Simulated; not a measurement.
# TaSe₂: X-ray emission and the states behind it

TaSe₂, trigonal, space group R3̄m (No. 166), with a = 3.437 Å and c = 19.210 Å. Calculated with the LDA functional (a plane-wave cutoff of 420 eV and 10 × 10 × 10 k-points); the density of states was taken on 14 × 14 × 14 k-points. Each emission line was made from the density of states around the emitting atom, broadened by 0.2 eV (Gaussian, full width) and by the core hole's lifetime, without transition matrix elements; energies count from the Fermi level, not from the core level.

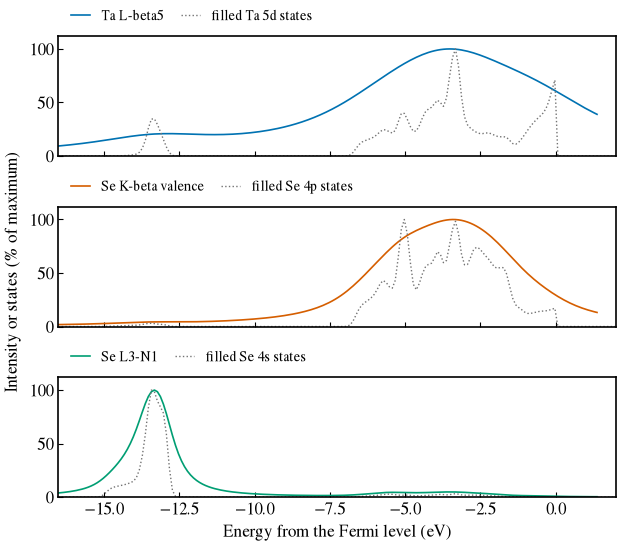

Maxima of at least 15 % of a line's height: Ta L-beta5 at −3.5 eV; Se K-beta valence at −3.4 eV; Se L3-N1 at −13.3 eV. Each line shows only some of the states around its own atom: Ta L-beta5 the d states of Ta; Se K-beta valence the p states of Se; Se L3-N1 the s states of Se.

The run has no spin–orbit coupling, which matters for Ta. TaSe₂ normally takes another structure (P6₃/mmc).

The run (SCF, fields at the nuclei and DOS, LDA, TaSe2, 3 atoms, k-mesh 10×10×10, cutoff 420 eV, dense mesh 14×14×14) took 31 s on 2 threads of Arm Neoverse N1, shared host.
